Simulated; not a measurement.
# BH₂− (singlet): trial inputs and their diagnosis at angle H2–B1–H3 = 67.4°

3 inputs are run for BH₂− (singlet) as typed; the log has to tell whether the result can be used and what must change.

The runs use an electronic-structure code, Gaussian basis; the settings change from run to run.

7 further runs of the same task are left out: 5 that didn't finish, 2 set aside as unsound or not needed.

## Step 1: The system

The geometry derives from a PBE0/def2-TZVPD stationary point (not a proven minimum). One angle is set to the value named; bond lengths are kept.

3 atoms, charge -1, spin multiplicity 1.

Atoms are counted from 1 here; the program's logs count them from 0.

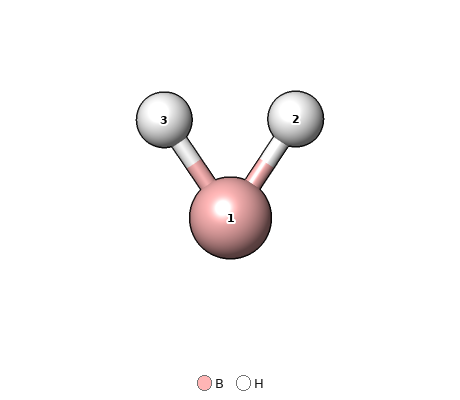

The structure; boron pink, hydrogen white; atoms are numbered from 1 in the order of the file.

## Step 2: Try 1

File in.yaml:

```yaml
crystal:
  periodic: [false, false, false]
  atoms:
    - {symbol: B, position_ang: [0.000000, -0.163061, 0.000000]}
    - {symbol: H, position_ang: [0.000000, 0.874484, -0.691957]}
    - {symbol: H, position_ang: [0.000000, 0.874484, 0.691957]}
basis:
  gaussian: {orbitals: def2-SVPD}
total_charge: -1
magnetization: {spin_polarized: false}
correlation: {method: ccsd_t, frozen_orbitals: {B: 9}}
```

Started as:

```
$ dft run in.yaml --threads 1 --pin off --events-out ev --progress --plain --max-ram 2393MiB
```

Log:

```text
Functional definition: HF
  name "HF"
  cite "Fock, Z. Phys. 61, 126 (1930) doi:10.1007/BF01340294"
  parent pbe
  exchange = exact_x
  correlation = 0
Error: "frozen_orbitals" has no count for H
```

Run time: 0.03 s. Hardware: 1 thread of Arm Neoverse V1, shared host.

What is wrong: The run was refused. The frozen-orbital counts are incomplete or too large. To mend it, leave frozen_orbitals out, or give each element a count that its core has.

## Step 3: Try 2

File in.yaml:

```yaml
crystal:
  periodic: [false, false, false]
  atoms:
    - {symbol: B, position_ang: [0.000000, -0.163061, 0.000000]}
    - {symbol: H, position_ang: [0.000000, 0.874484, -0.691957]}
    - {symbol: H, position_ang: [0.000000, 0.874484, 0.691957]}
basis:
  gaussian: {orbitals: def2-SVP}
total_charge: -1
correlation: {method: fic_mrcisd_q, electrons: valence, active_space: {window: {electrons: 2, orbitals: 2}, places: [1, 2]}}
scf: {omitted_lower_state_checks: [cluster_reference]}
```

Launched as before.

Log:

```text
Error: invalid value for `correlation.active_space`: name one of window, places and ras
```

It took 0.03 s on 1 thread of Arm Neoverse V1, shared host.

What is wrong: The run was refused. The active space is defined twice. To mend it, keep one definition.

## Step 4: Try 3

File in.yaml:

```yaml
crystal:
  periodic: [false, false, false]
  atoms:
    - {symbol: B, position_ang: [0.000000, -0.163061, 0.000000]}
    - {symbol: H, position_ang: [0.000000, 0.874484, -0.691957]}
    - {symbol: H, position_ang: [0.000000, 0.874484, 0.691957]}
basis:
  gaussian: {orbitals: "6-31++G**", point_charges: [{charge: 0.50, position_ang: [4.504, -0.543, 0.704]}]}
total_charge: -1
magnetization: {spin_polarized: false, initial_magnetization: 1}
correlation: {method: ccsd, electrons: outside_noble_gas}
```

Launched as before.

Log:

```text
Error: a molecule whose nuclei and cores have a total charge of 7 cannot have a net charge of -1 together with 1 unpaired electrons
```

Wall time 0.03 s (1 thread of Arm Neoverse V1, shared host).

Diagnosis: The run was refused. The number of unpaired electrons doesn't fit the electron count. To mend it, make charge and initial_magnetization agree.

## Step 5: Summary

```
try                     level    ended                                                            cause    time
  1  CCSD(T) on RHF/def2-SVPD  refused            the frozen-orbital counts are incomplete or too large  0.03 s
  2    MRCISD+Q(2,2)/def2-SVP  refused                                the active space is defined twice  0.03 s
  3    CCSD on ROHF/6-31++G**  refused  the number of unpaired electrons doesn't fit the electron count  0.03 s
```

3 refused.
